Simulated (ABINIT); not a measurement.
# Converging GW for Sr2FeH6 (Fm-3m) in ABINIT

Aim: raise bands and screening cutoff together for Sr2FeH6 (Fm-3m) and follow gap and time.

Calculated with ABINIT 10.8.3; LDA and many-body steps on it, plane waves.

**1. Starting point**

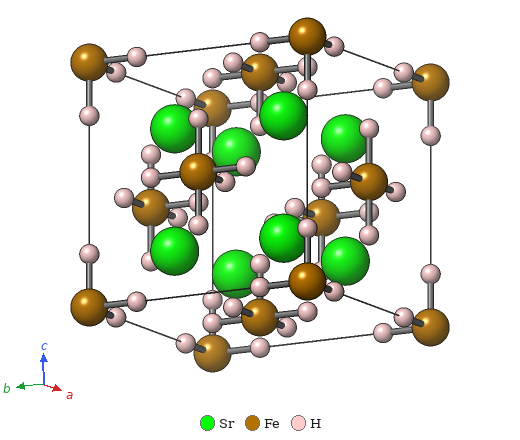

The cell as given, from a free direction (strontium green, iron orange, hydrogen pink). This picture shows the conventional cell, with its axes. Some periodic images of atoms are drawn too.

The cell and positions are those that the Materials Project relaxed with its own functionals (PBE, PBE+U or r2SCAN), kept fixed.

**2. Empty states on the mesh, 2×2×2 mesh, 204 bands**

This step: ABINIT 10.8.3; DFT, LDA, plane waves, norm-conserving pseudopotentials.

The sums over transitions need many empty states on a uniform mesh; this step solves for them.

Contents of run.abi:

```
acell 3*1.0 Angstrom
rprim 
  -0.000000000000 3.707652250000 3.707652250000
  3.707652250000 -0.000000000000 3.707652250000
  3.707652250000 3.707652250000 -0.000000000000
ntypat 3
znucl 38 26 1
natom 9
typat 1 1 2 3 3 3 3 3 3
xred 
  0.750000000000 0.750000000000 0.750000000000
  0.250000000000 0.250000000000 0.250000000000
  0.000000000000 0.000000000000 0.000000000000
  0.782457990000 0.782457990000 0.217542010000
  0.217542010000 0.782457990000 0.217542010000
  0.782457990000 0.217542010000 0.217542010000
  0.217542010000 0.217542010000 0.782457990000
  0.782457990000 0.217542010000 0.782457990000
  0.217542010000 0.782457990000 0.782457990000
pp_dirpath "pseudos"
pseudos "Sr.upf, Fe.upf, H.upf"
ecut 39
ngkpt 2 2 2
nshiftk 1
shiftk 0 0 0
kptopt 1
chksymbreak 0
iscf -2
irdden 1
istwfk *1
nband 204
nbdbuf 18
tolwfr 1e-09
nstep 60
prtvol 0
indata_prefix "in"
outdata_prefix "out"
tmpdata_prefix "tmp"
```

The run is started by

```sh
$ OMP_NUM_THREADS=1 mpirun -n 4 abinit run.abi > log
```

Numbers of over 12 decimals in the logs are rounded to 6 here.

The log of the run:

```text
.Version 10.8.3 of ABINIT. v10.8.2 released Aug 2026.

 Symmetries : space group Fm -3 m (#225); Bravais cF (face-center cubic)
[... echo of the input left out ...]
== DATASET  1 ==================================================================
-   mpi_nproc: 4, omp_nthreads: 1 (-1 if OMP is not activated)
-    --> not optimal distribution: autoparal keyword recommended in input file <--

--- !DatasetInfo
iteration_state: {dtset: 1, }
dimensions: {natom: 9, nkpt: 3, mband: 204, nsppol: 1, nspinor: 1, nspden: 1, mpw: 8026, }
cutoff_energies: {ecut:  39.0, pawecutdg:  -1.0, }
[...]
2.79784    2.80073    2.80073    2.80073    2.86902    2.86902    2.86902    2.88861
   2.88861    2.88861    2.88957    2.96752    2.97947    2.97953    3.00281    3.00282
   3.00294    3.04471    3.04650    3.04942
 prteigrs : prtvol=0 or 1, do not print more k-points.

== END DATASET(S) ==============================================================
================================================================================

 -outvars: echo values of variables after computation  --------
            nband         204
             nkpt           3
          spgroup         225
 [... the other variables as echoed above ...]

 Calculation completed.
```

It took 77 s on 4 MPI ranks of Arm Neoverse V1, shared host; peak memory 0.5 GiB.

This step gave:

```yaml
gap: 1.014 eV
k_of_the_valence_top: 0, 0, 0
k_of_the_conduction_bottom: 0.5, 0.5, 0
least_direct_gap: 1.079 eV
k_points_computed: 3
lowest_point_of_the_top_converged_band_above_the_valence_top: 69.9588 eV
```

On this mesh the gap is 1.014 eV.

The density comes from a self-consistent run that is not shown.

**3. Screening, 2×2×2 mesh, 41 bands, screening to 62.6 eV**

The RPA dielectric matrix is built and inverted for each q.

This step: RPA screening on LDA, plane waves, norm-conserving pseudopotentials.

run.abi, as its differences from that of step 2:

```diff
@@ -27,10 +27,11 @@
 chksymbreak 0
-iscf -2
-irdden 1
 istwfk *1
-nband 204
-nbdbuf 18
-tolwfr 1e-09
-nstep 60
-prtvol 0
+occopt 1
+irdwfk 1
+optdriver 3
+nband 41
+ecuteps 2.3
+inclvkb 2
+awtr 1
+symchi 1
 indata_prefix "in"
```

The log of the run:

```text
.Version 10.8.3 of ABINIT. v10.8.2 released Aug 2026.

 Symmetries : space group Fm -3 m (#225); Bravais cF (face-center cubic)
[... echo of the input left out ...]
== DATASET  1 ==================================================================
-   mpi_nproc: 4, omp_nthreads: 1 (-1 if OMP is not activated)

--- !DatasetInfo
iteration_state: {dtset: 1, }
dimensions: {natom: 9, nkpt: 3, mband: 41, nsppol: 1, nspinor: 1, nspden: 1, mpw: 8026, }
cutoff_energies: {ecut:  39.0, pawecutdg:  -1.0, }
electrons: {nelect:   4.20000000E+01, charge:   0.00000000E+00, occopt:   1.00000000E+00, tsmear:   1.00000000E-02, }

 SCREENING: Calculation of the susceptibility and dielectric matrices

 Based on a program developped by R.W. Godby, V. Olevano, G. Onida, and L. Reining.
 Incorporated in ABINIT by V. Olevano, G.-M. Rignanese, and M. Torrent.
.Using double precision arithmetic ; gwpc =  8

[... cell and pseudopotentials left out ...]
--------------------------------------------------------------------------------

 ==== K-mesh for the wavefunctions ====
 Number of points in the irreducible wedge :     3
[... list of points left out ...]
 Together with 48 symmetry operations and time-reversal symmetry
 yields     8 points in the full Brillouin Zone.

 ==== Q-mesh for the screening function ====
 Number of points in the irreducible wedge :     3
[... list of points left out ...]
 Together with 48 symmetry operations and time-reversal symmetry
 yields     8 points in the full Brillouin Zone.

 setmesh: FFT mesh size selected  =    36x   36x   36
          total number of points  =        46656

 vcoul_init : cutoff-mode = AUXILIARY_FUNCTION
 q-points for optical limit:   1
     1)      0.000010    0.000020    0.000030

- screening: taking advantage of time-reversal symmetry
- Maximum band index for partially occupied states nbvw = 21
- Remaining bands to be divided among processors   nbcw = 20
- Number of bands treated by each node ~5

 Number of electrons calculated from density =   42.0000; Expected =   42.0000
 average of density, n =  0.061056
 r_s =    1.5754
 omega_plasma =   23.8352 [eV]

 calculating chi0 at frequencies [eV] :
  1    0.000000E+00    0.000000E+00
  2    0.000000E+00    2.383518E+01

--------------------------------------------------------------------------------
  q-point number  1        q = ( 0.000000, 0.000000, 0.000000) [r.l.u.]
--------------------------------------------------------------------------------
[... chi0 elements left out ...]
 For q-point:  0.000010 0.000020 0.000030
  dielectric constant =   4.6287
  dielectric constant without local fields =   5.4032

  Average fulfillment of the sum rule on Im[epsilon] for q-point    1 :     26.31  [%]
[... wings left out ...]
  q-point number  2        q = ( 0.500000, 0.000000, 0.000000) [r.l.u.]
--------------------------------------------------------------------------------
[... chi0 elements left out ...]
  Average fulfillment of the sum rule on Im[epsilon] for q-point    2 :     38.24  [%]

 [... 1 further q-points ...]
```

Wall time 5.7 s (4 MPI ranks); peak memory 0.92 GiB; 22 s of CPU time.

Numbers from this step:

```
ε∞ with local fields, on this mesh, along the program's q direction : 4.629
the same without local fields                                       : 5.403
plasma frequency                                                    : 23.84 eV
plane waves in the screening matrix                                 : 113
```

Local fields lower ε∞ by 14 %. On a Γ-centred mesh this coarse the value itself is usually too large, while a short band sum pulls it down.

**4. 41 bands, 62.6 eV**

The self-energy is evaluated for the states that the input lists, and the levels follow from it, in one-shot runs by the linearised quasiparticle equation.

This step: G0W0 on LDA, plane waves, norm-conserving pseudopotentials.

run.abi, as its differences from that of step 3:

```diff
@@ -30,8 +30,17 @@
 irdwfk 1
-optdriver 3
+optdriver 4
 nband 41
+gwcalctyp 0
+ecutsigx 39
+symsigma 1
+nkptgw 2
+kptgw 
+  0.0000000000 0.0000000000 0.0000000000
+  0.5000000000 0.5000000000 0.0000000000
+bdgw 
+  19 23
+  20 23
 ecuteps 2.3
-inclvkb 2
-awtr 1
-symchi 1
+irdscr 1
+ppmodel 1
 indata_prefix "in"
```

The log of the run:

```text
.Version 10.8.3 of ABINIT. v10.8.2 released Aug 2026.

 Symmetries : space group Fm -3 m (#225); Bravais cF (face-center cubic)
[... echo of the input left out ...]
== DATASET  1 ==================================================================
-   mpi_nproc: 4, omp_nthreads: 1 (-1 if OMP is not activated)

--- !DatasetInfo
iteration_state: {dtset: 1, }
dimensions: {natom: 9, nkpt: 3, mband: 41, nsppol: 1, nspinor: 1, nspden: 1, mpw: 8026, }
cutoff_energies: {ecut:  39.0, pawecutdg:  -1.0, }
electrons: {nelect:   4.20000000E+01, charge:   0.00000000E+00, occopt:   1.00000000E+00, tsmear:   1.00000000E-02, }

 SIGMA: Calculation of the GW corrections

 Based on a program developped by R.W. Godby, V. Olevano, G. Onida, and L. Reining.
 Incorporated in ABINIT by V. Olevano, G.-M. Rignanese, and M. Torrent.
.Using double precision arithmetic ; gwpc =  8

[... cell and pseudopotentials left out ...]
--------------------------------------------------------------------------------

 ==== K-mesh for the wavefunctions ====
 Number of points in the irreducible wedge :     3
[... list of points left out ...]
 Together with 48 symmetry operations and time-reversal symmetry
 yields     8 points in the full Brillouin Zone.

 ==== Q-mesh for screening function ====
 Number of points in the irreducible wedge :     3
[... list of points left out ...]
 Together with 48 symmetry operations and time-reversal symmetry
 yields     8 points in the full Brillouin Zone.

 vcoul_init : cutoff-mode = AUXILIARY_FUNCTION
 q-points for optical limit:   1
     1)      0.000010    0.000020    0.000030
 setmesh: FFT mesh size selected  =    60x   60x   60
          total number of points  =       216000

 Number of electrons calculated from density =   42.0000; Expected =   42.0000
 average of density, n =  0.061056
 r_s =    1.5754
 omega_plasma =   23.8352 [eV]

 === KS Band Gaps ===
  >>>> For spin  1
   Minimum direct gap =   1.0790 [eV], located at k-point      :   0.5000  0.5000  0.0000
   Fundamental gap    =   1.0135 [eV], Top of valence bands at :   0.0000  0.0000  0.0000
                                       Bottom of conduction at :   0.5000  0.5000  0.0000
 SIGMA fundamental parameters:
 PLASMON POLE MODEL  1
 number of plane-waves for SigmaX                 7943
 number of plane-waves for SigmaC and W            113
 number of plane-waves for wavefunctions          7943
 number of bands                                    41
 number of independent spin polarizations            1
 number of spinorial components                      1
 number of k-points in IBZ                           3
 number of q-points in IBZ                           3
 number of symmetry operations                      48
 number of k-points in BZ                            8
 number of q-points in BZ                            8
 number of frequencies for dSigma/dE                 9
 frequency step for dSigma/dE [eV]                0.25
 number of omega for Sigma on real axis              0
 max omega for Sigma on real axis  [eV]           0.00
 zcut for avoiding poles [eV]                     0.10

 EPSILON^-1 parameters (SCR file):
 dimension of the eps^-1 matrix on file            113
 dimension of the eps^-1 matrix used               113
 number of plane-waves for wavefunctions          7943
 number of bands                                    41
 number of q-points in IBZ                           3
 number of frequencies                               2
 number of real frequencies                          1
 number of imag frequencies                          1

 matrix elements of self-energy operator (all in [eV])

 Perturbative Calculation

--- !SelfEnergy_ee
iteration_state: {dtset: 1, }
kpoint     : [   0.000,    0.000,    0.000, ]
spin       : 1
KS_gap     :    2.293
QP_gap     :    3.826
Delta_QP_KS:    1.533
data: !SigmaeeData |
     Band     E0 <VxcDFT>   SigX SigC(E0)      Z dSigC/dE  Sig(E)    E-E0       E
       19   5.329 -24.608 -29.434   5.892   0.714  -0.401 -23.847   0.760   6.090
       20   5.329 -24.608 -29.434   5.892   0.714  -0.401 -23.847   0.760   6.090
       21   5.329 -24.608 -29.434   5.892   0.714  -0.401 -23.847   0.760   6.090
       22   7.623 -18.554 -12.064  -3.533   0.775  -0.290 -16.261   2.293   9.916
       23   7.623 -18.554 -12.064  -3.533   0.775  -0.290 -16.261   2.293   9.916

--- !SelfEnergy_ee
iteration_state: {dtset: 1, }
kpoint     : [   0.500,    0.500,    0.000, ]
spin       : 1
KS_gap     :    1.079
QP_gap     :    2.334
Delta_QP_KS:    1.255
data: !SigmaeeData |
     Band     E0 <VxcDFT>   SigX SigC(E0)      Z dSigC/dE  Sig(E)    E-E0       E
       20   5.264 -24.302 -29.049   5.849   0.714  -0.400 -23.515   0.787   6.051
       21   5.264 -24.302 -29.049   5.849   0.714  -0.400 -23.515   0.787   6.051
       22   6.343 -19.239 -13.444  -3.151   0.772  -0.295 -17.197   2.042   8.385
       23   7.931 -10.330  -4.881  -2.757   0.843  -0.186  -8.060   2.270  10.201

== END DATASET(S) ==============================================================
================================================================================

 -outvars: echo values of variables after computation  --------
           etotal      0.0000000000E+00
            nband          41
             nkpt           3
          spgroup         225
 [... the other variables as echoed above ...]

 Calculation completed.
```

Wall time 4.4 s (4 MPI ranks); peak memory 0.89 GiB.

This step gave:

| Property | Result |
| --- | --- |
| G0W0 gap on the points computed | 2.295 eV |
| starting gap on the mesh | 1.014 eV |
| k of the valence top | 0, 0, 0 |
| k of the conduction bottom | 0.5, 0.5, 0 |
| Z at the valence top | 0.714 |
| Z at the conduction bottom | 0.772 |
| least direct G0W0 gap on the computed points | 2.334 eV |

The gap on the mesh goes from 1.01 eV to 2.29 eV, a correction of +1.28 eV.

**5. Screening, 2×2×2 mesh, 88 bands, screening to 114.3 eV**

This step: RPA screening on LDA, plane waves, norm-conserving pseudopotentials.

run.abi, as its differences from that of step 4:

```diff
@@ -30,17 +30,8 @@
 irdwfk 1
-optdriver 4
-nband 41
-gwcalctyp 0
-ecutsigx 39
-symsigma 1
-nkptgw 2
-kptgw 
-  0.0000000000 0.0000000000 0.0000000000
-  0.5000000000 0.5000000000 0.0000000000
-bdgw 
-  19 23
-  20 23
-ecuteps 2.3
-irdscr 1
-ppmodel 1
+optdriver 3
+nband 88
+ecuteps 4.2
+inclvkb 2
+awtr 1
+symchi 1
 indata_prefix "in"
```

The log of the run:

```text
.Version 10.8.3 of ABINIT. v10.8.2 released Aug 2026.

 Symmetries : space group Fm -3 m (#225); Bravais cF (face-center cubic)
[... echo of the input left out ...]
== DATASET  1 ==================================================================
-   mpi_nproc: 4, omp_nthreads: 1 (-1 if OMP is not activated)

--- !DatasetInfo
iteration_state: {dtset: 1, }
dimensions: {natom: 9, nkpt: 3, mband: 88, nsppol: 1, nspinor: 1, nspden: 1, mpw: 8026, }
cutoff_energies: {ecut:  39.0, pawecutdg:  -1.0, }
electrons: {nelect:   4.20000000E+01, charge:   0.00000000E+00, occopt:   1.00000000E+00, tsmear:   1.00000000E-02, }

 SCREENING: Calculation of the susceptibility and dielectric matrices

 Based on a program developped by R.W. Godby, V. Olevano, G. Onida, and L. Reining.
 Incorporated in ABINIT by V. Olevano, G.-M. Rignanese, and M. Torrent.
.Using double precision arithmetic ; gwpc =  8

[... cell and pseudopotentials left out ...]
--------------------------------------------------------------------------------

 ==== K-mesh for the wavefunctions ====
 Number of points in the irreducible wedge :     3
[... list of points left out ...]
 Together with 48 symmetry operations and time-reversal symmetry
 yields     8 points in the full Brillouin Zone.

 ==== Q-mesh for the screening function ====
 Number of points in the irreducible wedge :     3
[... list of points left out ...]
 Together with 48 symmetry operations and time-reversal symmetry
 yields     8 points in the full Brillouin Zone.

 setmesh: FFT mesh size selected  =    40x   40x   40
          total number of points  =        64000

 vcoul_init : cutoff-mode = AUXILIARY_FUNCTION
 q-points for optical limit:   1
     1)      0.000010    0.000020    0.000030

- screening: taking advantage of time-reversal symmetry
- Maximum band index for partially occupied states nbvw = 21
- Remaining bands to be divided among processors   nbcw = 67
- Number of bands treated by each node ~16

 Number of electrons calculated from density =   42.0000; Expected =   42.0000
 average of density, n =  0.061056
 r_s =    1.5754
 omega_plasma =   23.8352 [eV]

 calculating chi0 at frequencies [eV] :
  1    0.000000E+00    0.000000E+00
  2    0.000000E+00    2.383518E+01

--------------------------------------------------------------------------------
  q-point number  1        q = ( 0.000000, 0.000000, 0.000000) [r.l.u.]
--------------------------------------------------------------------------------
[... chi0 elements left out ...]
 For q-point:  0.000010 0.000020 0.000030
  dielectric constant =   4.6623
  dielectric constant without local fields =   5.5301

  Average fulfillment of the sum rule on Im[epsilon] for q-point    1 :     52.32  [%]
[... wings left out ...]
  q-point number  2        q = ( 0.500000, 0.000000, 0.000000) [r.l.u.]
--------------------------------------------------------------------------------
[... chi0 elements left out ...]
  Average fulfillment of the sum rule on Im[epsilon] for q-point    2 :     59.31  [%]

 [... 1 further q-points ...]
```

It took 13 s on 4 MPI ranks; peak memory 1.2 GiB; 51 s of CPU time.

Numbers from this step:

| Item | Value |
| --- | --- |
| ε∞ with local fields, on this mesh, along the program's q direction | 4.662 |
| the same without local fields | 5.530 |
| plasma frequency | 23.84 eV |
| plane waves in the screening matrix | 283 |

(Continued in part 2 of 2.)

[Paths, hosts, dates, memory and timing lines, banners, echoed tables and standing remarks are left out of the program output.]

[Logs are printed without paths, hosts, clocks, repeated set-up lines and the standing remarks that a program may print on its own settings, such as how far it seeks lower states.]

[Runs of the session that timed out or met a known fault of the program may be left out.]

[Hosts, paths, dates, database ids (printed as entryN), source tags and the programs' standing remarks are cut or masked in the printed files.]

[G0W0 gaps are taken among the corrected bands and points alone; a level outside them can change the order at an edge.]

[Where the unnamed code stands beside ABINIT at settings called matched, ABINIT's density can come from a denser mesh and the files from another edition; pairs whose starting gaps differed by over 0.03 eV were left out, so agreement reads better than it is.]
